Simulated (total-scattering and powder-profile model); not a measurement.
# How small particles of Co₂Ge₃Se₃ scatter

Co₂Ge₃Se₃ in the trigonal space group R3, a = 11.737 Å and c = 14.374 Å. The scattering of X-rays by spheres cut from this crystal, 1, 1.6 and 3.6 nm across, was summed over all pairs of atoms (Debye's formula). The particles keep the crystal's positions; real surfaces would relax.

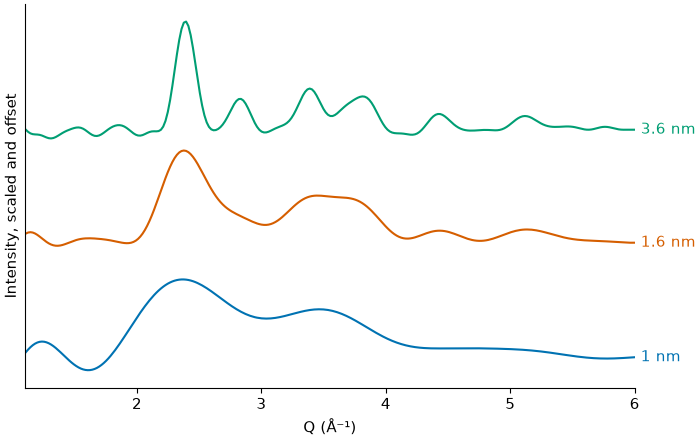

The strongest peak of the largest particle stands at 2.39 Å⁻¹. Its width at half height, counted from the valleys beside it, shrinks from 0.81 Å⁻¹ at 1 nm to 0.19 Å⁻¹ at 3.6 nm. A sphere of diameter D gives peaks about 7/D wide, 0.19 Å⁻¹ for 3.6 nm. The smallest particle has only 24 atoms, the largest 1348. With so few, the lines of the crystal become broad humps.

Unless a measurement is named, the values are calculated.
